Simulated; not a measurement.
**TlCrSe₂: single-point calculation**

System: TlCrSe₂ (R-3m, 4 atoms in the cell).
Method: DFT r2SCAN, scalar-relativistic, plane waves, PAW, spin-polarised.

The structure derives from a Materials Project entry.

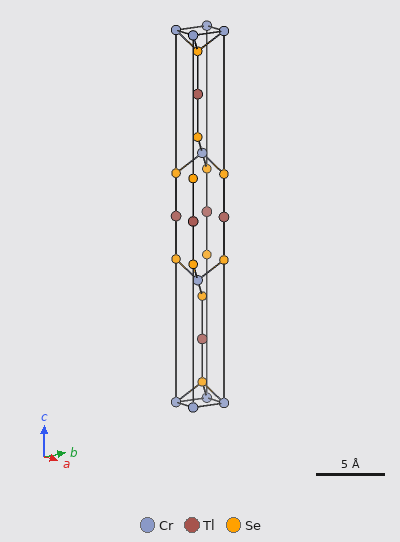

Fig. 1: The structure (ball-and-stick view of the cell 3 times as large as that of the calculation, set on its symmetry axes, seen slightly off an axis). Near neighbours in the crystal (not all of them lie inside the picture): Cr has 6 Se at 2.51 Å; Tl has 2 Se at 3.19 Å; Se has 3 Cr at 2.51 Å and 1 Tl at 3.19 Å.

### Input file
```yaml
crystal:
  lattice:
    - [1.794473128, 1.0360395435, 9.223412]
    - [-1.794473128, 1.0360395435, 9.223412]
    - [0.0, -2.072079087, 9.223412]
  atoms:
    - { symbol: Cr, position: [0.0, 0.0, 0.0], spin: 3.0 }
    - { symbol: Tl, position: [0.5, 0.5, 0.5] }
    - { symbol: Se, position: [0.38463233, 0.38463233, 0.38463233] }
    - { symbol: Se, position: [0.61536767, 0.61536767, 0.61536767] }
basis:
  ecutwfc: 500
kpoints:
  mp_grid: { grid: [6, 6, 6] }
hamiltonian:
  xc: r2scan
scf:
  occupations: { method: gaussian, width: 0.1 }
  lower_state_search: "off"
output:
  forces: true
  stress: true
  eigenvalues: true
  populations: true
magnetization:
  spin_polarized: true
```

Hardware: 1 thread of Arm Neoverse V1, 24 GiB of memory available, shared host.

Run as:
```bash
dft run input.yaml --threads 1 --pin off --max-ram 2560MiB --backend cpu --events-out ev --progress --plain --runs-dir out
```

### Output
```
basis.fft_grid_basis auto: the FFT boxes are laid along the combinations [[1, 0, -1], [0, 1, -1], [0, 0, 1]] of the cell's own vectors, 3.589, 3.589 and 9.453 Å long. The dense box has 27×27×72 points. Along the cell's own vectors, as sized, it would have 72×72×72, 7.11 times as many. Of the 12 symmetry operations that the crystal satisfies within crystal.symmetry.tolerance (time reversal apart; of a slab, those that keep its plane) the dense box along the cell's own vectors carries 12, and the one as laid loses 8 of those. basis.fft_grid_basis: typed keeps the cell's own vectors: state it where this run's energies or levels are differenced outside the engine with another run's, or held beside a run that keeps those vectors.
Engine: dft, aarch64-unknown-linux-gnu
Pseudopotentials: kind: paw
Pseudopotential: Cr, paw, valence charge 14, recommended cutoff 500 eV (meta_gga), Cr.paw
Pseudopotential: Tl, paw, valence charge 13, recommended cutoff 500 eV (meta_gga), Tl.paw
Pseudopotential: Se, paw, valence charge 16, recommended cutoff 500 eV (meta_gga), Se.paw
Functional definition: r2SCAN
  parameter k0 = 0.174
  parameter k1 = 0.065
  parameter a1 = 4.9479
  exchange = r2scan_x(k0 = k0, k1 = k1, a1 = a1)
  correlation = r2scan_c
Crystal: 4 atoms, lattice volume = 102.886 Å³
Basis set: ecut = 500 eV, 2655 PW (Γ), FFT grids on a1−a3, a2−a3, a3, exchange–correlation on 108×108×288 points (64 copies of the dense FFT grid, shifted against one another)
Bands: 38, of which v1, the nominal top of the filled ones, is band 30 counted from 1 (29 counted from 0)
Symmetry: 12 space group operations
Space group: R-3m (ITA 166), of the structure as read, at distance tolerance 4.7e-5 Å
Magnetic group: BNS 166.97 (UNI 1327), of the structure as read, at distance tolerance 4.7e-5 Å
k-points: 32 of 216
Non-local potential: Cr, projectors of the file, l = 0: 3, l = 1: 2, l = 2: 3, l = 3: 1
Non-local potential: Tl, projectors of the file, l = 0: 2, l = 1: 2, l = 2: 2, l = 3: 1
Non-local potential: Se, projectors of the file, l = 0: 2, l = 1: 2, l = 2: 3, l = 3: 1
PAW form: soft (Blöchl's): semilocal exchange-correlation on the pseudo side does not see the compensation charge
PAW frozen core: Cr, regenerated for the run's functional (the file was generated under x = pbe(κ = 0.804, μ = 0.2195149727645171), c = pbe(β = 0.06672455060314922))
PAW frozen core: Tl, regenerated for the run's functional (the file was generated under x = pbe(κ = 0.804, μ = 0.2195149727645171), c = pbe(β = 0.06672455060314922))
PAW frozen core: Se, regenerated for the run's functional (the file was generated under x = pbe(κ = 0.804, μ = 0.2195149727645171), c = pbe(β = 0.06672455060314922))
PAW one-centre angular grid: Cr, 590 points (default); XC on 160 Gauss nodes
PAW one-centre angular grid: Tl, 590 points (default); XC on 160 Gauss nodes
PAW one-centre angular grid: Se, 590 points (default); XC on 160 Gauss nodes
Initial density: superposition of atomic densities (chi_scale 0.1, normalization cell, long waves <1 % of neutral atoms (reshape's long-wave potential 1.00 eV rms, cloud 2.65 Å wide))
Starting moments: Σ|m| = 3 μB on 1 of 4 sites
Initial wavefunctions: pseudopotential atomic-orbital guess
Functional: x = r2scan, c = r2scan; τ floored in thin density (d = 2e-4 eV/Å³)
SCF iter   1: F=-25775.067507 eV  HF=-25802.374070 eV  |F-HF|=2.73e1  |Δ(HF+E_count)|=         —  Δρ=5.20e-2 (↑5.20e-2 ↓3.11e-2)  dr2=2.91e1  dr2_τ=6.09e-2  dr2_m=2.16e-1  M=1.817 μB ∫|m|=2.815 μB  β_m=0.30  ethr=3.10e-3  ⟨swp⟩=6.7  Hψ=9325  notcnv=0
preconditioner: auto → Kerker (q_TF=auto, 2.487 Å⁻¹)  [metal: Δε(μ)=0.013 eV  Ē_g=12.028 eV  σ=0.100 eV  W_gap=0.07  n_scr=30 (ndim 8)  ℏωp=20.4 eV  f_vac=0.048  D(μ)=4.66/eV (n_scr^D=44)]
spin=Collinear: Kerker preconditioning applied to the charge; magnetization (m = ρ↑ − ρ↓) channel mixes plain (no charge-response kernel on spin).
SCF iter   2: F=-25792.021452 eV  HF=-25801.030160 eV  |F-HF|=9.01e0  |Δ(HF+E_count)|=    1.34e0  Δρ=3.87e-2 (↑3.87e-2 ↓1.89e-2)  dr2=1.02e1  dr2_τ=3.33e-2  dr2_m=2.97e-1  M=2.416 μB ∫|m|=3.612 μB  β_m=1.20  ethr=3.10e-3  ⟨swp⟩=2.2  Hψ=5130  notcnv=0  defer=143
Mixer restart at iter 2: flushing history
spin-set hold released at iteration 2 (the charge has settled, or the pull on large starting moments outlasts its swing): the magnetisation degrees of freedom join the quasi-Newton model from the next iteration; the mixer history was flushed
SCF iter   3: F=-25793.659476 eV  HF=-25800.522249 eV  |F-HF|=6.86e0  |Δ(HF+E_count)|=   5.08e-1  Δρ=1.90e-2 (↑1.90e-2 ↓1.47e-2)  dr2=7.64e0  dr2_τ=5.23e-3  dr2_m=6.33e-2  M=2.196 μB ∫|m|=3.625 μB  β_m=1.20  ethr=3.10e-3  ⟨swp⟩=2.1  Hψ=4245  notcnv=0  defer=143  κ⁻¹=1.0e0(r=1)
SCF iter   4: F=-25795.924969 eV  HF=-25800.276696 eV  |F-HF|=4.35e0  |Δ(HF+E_count)|=   2.46e-1  Δρ=1.23e-2 (↑1.23e-2 ↓1.21e-2)  dr2=4.84e0  dr2_τ=1.89e-3  dr2_m=1.57e-2  M=2.247 μB ∫|m|=3.693 μB  β_m=0.39  ethr=3.10e-3  ⟨swp⟩=2.0  Hψ=3209  notcnv=0  defer=142  κ⁻¹=1.5e-1(r=2)
SCF iter   5: F=-25799.233079 eV  HF=-25799.796310 eV  |F-HF|=5.63e-1  |Δ(HF+E_count)|=   4.80e-1  Δρ=2.85e-2 (↑2.85e-2 ↓1.42e-2)  dr2=8.58e-1  dr2_τ=1.32e-2  dr2_m=3.92e-1  M=2.774 μB ∫|m|=3.812 μB  β_m=0.75  ethr=3.10e-3  ⟨swp⟩=3.0  Hψ=4101  notcnv=0  defer=149  κ⁻¹=3.0e-3(r=3)
SCF iter   6: F=-25799.418844 eV  HF=-25799.908553 eV  |F-HF|=4.90e-1  |Δ(HF+E_count)|=   1.12e-1  Δρ=5.53e-3 (↑5.53e-3 ↓4.61e-3)  dr2=5.69e-1  dr2_τ=9.23e-4  dr2_m=7.35e-3  M=2.506 μB ∫|m|=3.685 μB  β_m=1.20  ethr=1.45e-3  ⟨swp⟩=2.0  Hψ=3593  notcnv=0  defer=169  κ⁻¹=1.0e-3(r=4)
SCF iter   7: F=-25799.876564 eV  HF=-25799.896331 eV  |F-HF|=1.98e-2  |Δ(HF+E_count)|=   1.22e-2  Δρ=3.47e-3 (↑3.47e-3 ↓2.29e-3)  dr2=4.60e-2  dr2_τ=2.22e-4  dr2_m=1.25e-3  M=2.772 μB ∫|m|=3.656 μB  β_m=1.20  ethr=9.64e-4  ⟨swp⟩=2.0  Hψ=3415  notcnv=0  defer=173  κ⁻¹=5.4e-4(r=5)
SCF iter   8: F=-25799.893869 eV  HF=-25799.895748 eV  |F-HF|=1.88e-3  |Δ(HF+E_count)|=   5.83e-4  Δρ=1.41e-3 (↑1.41e-3 ↓1.41e-3)  dr2=9.94e-3  dr2_τ=6.96e-5  dr2_m=4.61e-4  M=2.762 μB ∫|m|=3.657 μB  β_m=1.20  ethr=7.80e-5  ⟨swp⟩=1.5  Hψ=2771  notcnv=0  defer=172  κ⁻¹=2.1e-4(r=6)
SCF iter   9: F=-25799.898698 eV  HF=-25799.898546 eV  |F-HF|=1.52e-4  |Δ(HF+E_count)|=   2.80e-3  Δρ=9.32e-4 (↑9.32e-4 ↓7.90e-4)  dr2=2.97e-3  dr2_τ=2.22e-5  dr2_m=2.83e-4  M=2.854 μB ∫|m|=3.747 μB  β_m=1.20  ethr=1.69e-5  ⟨swp⟩=2.2  Hψ=3674  notcnv=0  defer=172  κ⁻¹=6.8e-5(r=7)
SCF iter  10: F=-25799.903072 eV  HF=-25799.902902 eV  |F-HF|=1.70e-4  |Δ(HF+E_count)|=   4.36e-3  Δρ=8.46e-4 (↑8.46e-4 ↓6.72e-4)  dr2=1.63e-3  dr2_τ=1.55e-5  dr2_m=1.50e-4  M=2.937 μB ∫|m|=3.843 μB  β_m=1.20  ethr=5.04e-6  ⟨swp⟩=2.0  Hψ=3359  notcnv=0  defer=172  κ⁻¹=1.2e-5(r=8)
SCF iter  11: F=-25799.894510 eV  HF=-25799.902268 eV  |F-HF|=7.76e-3  |Δ(HF+E_count)|=   6.33e-4  Δρ=1.25e-3 (↑1.25e-3 ↓9.07e-4)  dr2=1.02e-2  dr2_τ=3.66e-5  dr2_m=6.01e-4  M=2.944 μB ∫|m|=3.892 μB  β_m=1.20  ethr=2.76e-6  ⟨swp⟩=2.1  Hψ=3686  notcnv=0  defer=170  κ⁻¹=5.0e-6(r=8)
SCF iter  12: F=-25799.900104 eV  HF=-25799.903253 eV  |F-HF|=3.15e-3  |Δ(HF+E_count)|=   9.84e-4  Δρ=8.51e-4 (↑8.51e-4 ↓6.42e-4)  dr2=4.42e-3  dr2_τ=1.74e-5  dr2_m=2.46e-4  M=2.944 μB ∫|m|=3.879 μB  β_m=1.20  ethr=2.76e-6  ⟨swp⟩=1.7  Hψ=3085  notcnv=0  defer=167  κ⁻¹=2.4e-6(r=8)
SCF iter  13: F=-25799.904043 eV  HF=-25799.904015 eV  |F-HF|=2.78e-5  |Δ(HF+E_count)|=   7.62e-4  Δρ=2.37e-4 (↑2.37e-4 ↓2.21e-4)  dr2=1.36e-4  dr2_τ=1.31e-6  dr2_m=6.08e-6  M=2.944 μB ∫|m|=3.857 μB  β_m=1.20  ethr=2.76e-6  ⟨swp⟩=2.0  Hψ=3205  notcnv=0  defer=167  κ⁻¹=3.7e-6(r=8)
SCF iter  14: F=-25799.903859 eV  HF=-25799.904034 eV  |F-HF|=1.75e-4  |Δ(HF+E_count)|=   1.89e-5  Δρ=1.58e-4 (↑1.58e-4 ↓1.37e-4)  dr2=2.31e-4  dr2_τ=5.76e-7  dr2_m=1.29e-5  M=2.943 μB ∫|m|=3.850 μB  β_m=1.20  ethr=2.30e-7  ⟨swp⟩=2.0  Hψ=4442  notcnv=0  defer=167  κ⁻¹=9.6e-6(r=8)
SCF iter  15: F=-25799.904083 eV  HF=-25799.904090 eV  |F-HF|=6.56e-6  |Δ(HF+E_count)|=   5.58e-5  Δρ=4.74e-5 (↑4.74e-5 ↓4.18e-5)  dr2=1.65e-5  dr2_τ=7.73e-8  dr2_m=1.16e-7  M=2.944 μB ∫|m|=3.857 μB  β_m=1.20  ethr=2.30e-7  ⟨swp⟩=2.0  Hψ=3167  notcnv=0  defer=167  κ⁻¹=3.3e-5(r=8)
SCF iter  16: F=-25799.904083 eV  HF=-25799.904086 eV  |F-HF|=3.27e-6  |Δ(HF+E_count)|=   3.36e-6  Δρ=4.46e-5 (↑4.13e-5 ↓4.46e-5)  dr2=1.12e-5  dr2_τ=5.49e-8  dr2_m=5.92e-7  M=2.944 μB ∫|m|=3.858 μB  β_m=1.20  ethr=2.80e-8  ⟨swp⟩=1.8  Hψ=2338  notcnv=0  defer=167  κ⁻¹=3.6e-5(r=8)
SCF iter  17: F=-25799.904091 eV  HF=-25799.904091 eV  |F-HF|=1.67e-7  |Δ(HF+E_count)|=   4.48e-6  Δρ=1.89e-5 (↑1.89e-5 ↓1.45e-5)  dr2=7.08e-7  dr2_τ=9.24e-9  dr2_m=1.67e-7  M=2.944 μB ∫|m|=3.857 μB  β_m=1.20  ethr=1.90e-8  ⟨swp⟩=2.0  Hψ=4029  notcnv=0  defer=167  κ⁻¹=5.3e-6(r=8)
SCF iter  18: F=-25799.904091 eV  HF=-25799.904091 eV  |F-HF|=2.04e-7  |Δ(HF+E_count)|=   6.17e-7  Δρ=1.15e-5 (↑1.15e-5 ↓8.55e-6)  dr2=5.44e-7  dr2_τ=4.19e-9  dr2_m=3.36e-8  M=2.944 μB ∫|m|=3.856 μB  β_m=1.20  ethr=1.20e-9  ⟨swp⟩=2.0  Hψ=2970  notcnv=0  defer=167  κ⁻¹=1.7e-6(r=8)
SCF iter  19: F=-25799.904092 eV  HF=-25799.904092 eV  |F-HF|=4.95e-8  |Δ(HF+E_count)|=   1.39e-7  Δρ=5.10e-6 (↑5.10e-6 ↓4.50e-6)  dr2=1.75e-7  dr2_τ=1.14e-9  dr2_m=3.83e-9  M=2.944 μB ∫|m|=3.856 μB  β_m=1.20  ethr=9.22e-10  ⟨swp⟩=2.9  Hψ=4337  notcnv=0  defer=167  κ⁻¹=7.8e-7(r=8)
SCF iter  20: F=-25799.904092 eV  HF=-25799.904092 eV  |F-HF|=2.11e-8  |Δ(HF+E_count)|=   6.50e-8  Δρ=4.05e-6 (↑4.05e-6 ↓3.20e-6)  dr2=4.91e-8  dr2_τ=3.86e-10  dr2_m=1.32e-9  M=2.944 μB ∫|m|=3.856 μB  ethr=1.69e-10  ⟨swp⟩=9.9  Hψ=9486  notcnv=0
SCF 1 converged in 20 iterations: F = -25799.904092 eV  dr2 = 4.91e-8
  greatest PAW one-centre occupation: 1.000 electrons in one spin orbital (limit 2), on the Cr atom at site 0 (counted from 0), in its partial waves of l = 0
```

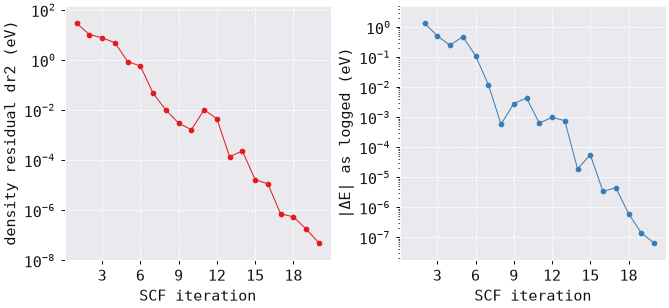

Fig. 2: Convergence of the self-consistent field: density residual dr2 and size of the energy change against the SCF iteration. The residual comes down, with one marked jump up, by a factor of about 6, at step 11.

```
this state was not tested for a lower state beside it, because the mixer in use, unlike msr1, does not test its closes by its own steps (another_mixer; see scf.mixing.algorithm and scf.lower_state_search)
SCF converged after 20 iterations
Magnetization: 2.9439 μB (30.9720 up, 28.0280 down)
Absolute magnetization: 3.8381 μB (∫|ρ↑−ρ↓|, with the PAW one-centre terms)
Spin contamination: 0.2496 ħ² per cell (⟨S²⟩ above its minimum at these occupations)
Per-site moments (μB) at R_I (Å): [(2.828071326518923, 1.0360539411701857), (0.10023275613962578, 1.316803395463924), (-0.15730877539946156, 1.0360539411701861), (-0.15730877539946156, 1.0360539411701857)]
Free energy (F): -25799.904092 eV
Harris-Foulkes:  -25799.904092 eV  (|F-HF|=2.11e-8)
Internal energy: -25799.892697 eV  (E = F + TS)
E sigma→0 (E₀):  -25799.898394 eV
Entropy (-TS):   -0.011394 eV (-2.849 meV/atom)
Fermi energy:    8.090951 eV
--- Per-component energies (eV) ---
  E_band       = -1105.593224
  E_kinetic    = 912.778774
  E_local      = -9920.789870  (includes V_loc(G=0)·N_el)
  E_nonlocal   = -790.213791
  E_hartree    = 4669.718525
  E_xc         = -551.648109
  E_vxc        = -566.234339  (∫ρ·V_xc dr)
  E_paw        = -15246.768529  (= ΣΔE_a)
  E_vpaw       = -115.500549  (= ΣTr[D̂ρ^β])
  E_aug_tail   = -0.000181  (compensation charges beyond the density's cutoff)
  E_vtau       = 34.915616  (kinetic-family band-sum trace: ∫τ·v_τ [+ j·A + Jᵃ·Aᵃ] dr)
  E_ewald      = -4870.207410
  E_core_change = -2.762107  (= ΣΔE_core)
  E_smearing   = -0.011394  (= −TS)
  E_closure    = 0.000000  (closes the sum)
  Σ components = -25799.904092   (vs F -25799.904092, Δ=0.00e0)
--- Forces (eV/Å), atoms counted from 1 ---
  atom   1  Cr    -0.00000000     0.00000000     0.00000000
  atom   2  Tl    -0.00000000     0.00000000     0.00000000
  atom   3  Se     0.00000000    -0.00000000     0.07656633
  atom   4  Se     0.00000000     0.00000000    -0.07656633
  max |Σ_I F_I| component: 3.47e-18 eV/Å
--- Stress (GPa, compression-positive) ---
        0.016884       0.000000       0.000000
        0.000000       0.016884      -0.000000
       -0.000000      -0.000000      -0.967868
  P = ⅓ Tr σ = -0.3114 GPa (-3.114 kbar)
--- Band table (eV; the first three rows and the last of 64) ---
  k-point 0 ↑: bands = ["-67.3766", "-39.7119", "-39.7119", "-39.7080", "-39.7080", "-39.6995", "-39.6995", "-39.6986", "-39.6986", "-39.6953", "-39.6952", "-37.5541", "-37.5510", "-37.5510", "-5.9644", "-4.7163", "-4.0041", "-4.0041", "-3.9947", "-3.7010", "-3.7010", "-0.0255", "3.8119", "5.2814", "5.2814", "5.8692", "6.7163", "6.7163", "7.3396", "8.6696", "8.6696", "11.1461", "11.1461", "11.4190", "14.4204", "15.0107", "16.7019", "16.7019"]
  k-point 1 ↑: bands = ["-67.3763", "-39.7114", "-39.7110", "-39.7088", "-39.7077", "-39.6998", "-39.6997", "-39.6986", "-39.6984", "-39.6949", "-39.6949", "-37.5571", "-37.5524", "-37.5523", "-5.6841", "-4.5917", "-4.0427", "-3.9188", "-3.8955", "-3.7504", "-3.7121", "0.4045", "4.0764", "4.6075", "5.4349", "6.0062", "6.4275", "6.5332", "7.0493", "8.1307", "8.5054", "9.9164", "10.9341", "11.8727", "13.3221", "15.4858", "15.6822", "16.1991"]
  k-point 2 ↑: bands = ["-67.3757", "-39.7106", "-39.7105", "-39.7090", "-39.7072", "-39.7001", "-39.6998", "-39.6990", "-39.6982", "-39.6945", "-39.6943", "-37.5694", "-37.5548", "-37.5489", "-5.0040", "-4.3554", "-4.1217", "-3.8482", "-3.7421", "-3.7342", "-3.6950", "1.6726", "3.5642", "4.3742", "4.9474", "5.5920", "6.2810", "6.6294", "6.6806", "7.7195", "7.8212", "9.1275", "9.7088", "10.7962", "12.6814", "14.2643", "14.5885", "15.4482"]
  k-point 31 ↓: bands = ["-63.5612", "-39.7488", "-39.7488", "-39.7478", "-39.7478", "-39.7323", "-39.7323", "-39.7316", "-39.7316", "-39.7240", "-39.7239", "-33.7472", "-33.6854", "-33.6854", "-6.1022", "-5.0484", "-3.9560", "-3.9560", "-3.8979", "-3.6817", "-3.6817", "0.4667", "3.3543", "6.1996", "6.1996", "7.4554", "8.4370", "8.4370", "9.6271", "10.4844", "10.4844", "11.6264", "12.3662", "12.3662", "14.7944", "16.5993", "16.9980", "16.9980"]
--- Löwdin populations: 4 sites ---
  site symbol       q [e]    m [muB]
     0     Cr     13.2728     3.1290
     1     Tl     12.8525     0.2694
     2     Se     16.3565    -0.2473
     3     Se     16.3565    -0.2473
  spilling = 0.002739 (of n_electrons = 59.000000)
```

### File populations.tsv
```
# site	symbol	l	j	q_up	q_dn
# orbitals = lowdin
# n_electrons = 59.000000
# spilling = 0.002739
0	Cr	0_3S	-	0.996736	0.997043
0	Cr	0_4S	-	0.283608	0.223414
0	Cr	1_3P	-	2.997170	2.997931
0	Cr	2_3D	-	3.923419	0.853524
1	Tl	0_6S	-	0.850441	0.833578
1	Tl	1_6P	-	0.718376	0.465694
1	Tl	2_5D	-	4.992123	4.992280
2	Se	0_4S	-	0.901183	0.898546
2	Se	1_4P	-	2.153528	2.403536
2	Se	2_3D	-	4.999884	4.999841
3	Se	0_4S	-	0.901183	0.898546
3	Se	1_4P	-	2.153528	2.403536
3	Se	2_3D	-	4.999884	4.999841
```

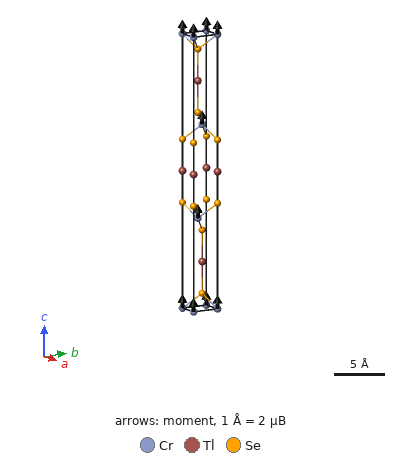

Fig. 3: Magnetic moments of the sites as black arrows (ball-and-stick view of the cell 3 times as large as that of the calculation, set on its symmetry axes, seen slightly off an axis); small moments hardly show. The run is collinear, so the axis drawn is arbitrary. Site moments: Cr1 (2.83 μB); Se3, Se4 (−0.16 μB); Tl2 (0.10 μB). They are counted near the atoms and needn't add up to the moment of the cell. Atoms are counted from 1 in the order of the input.

### Summary

```csv
quantity,value
outcome,converged
space group (tolerance 0.01 Å),R-3m (166)
electrons treated,59
free energy,−25799.9041 eV
Fermi energy,8.091 eV
gap on the k-point mesh,none (metallic)
net moment of the cell,2.94 μB
integrated absolute moment,3.84 μB
pressure,−0.31 GPa
largest force (length of the vector),0.077 eV/Å
wall time,78 s
peak memory,0.75 GiB
```

The electronic state found may not be the lowest one. The program warns: the state was not tested for a lower one. Spin–orbit coupling is left out, which matters for Tl.
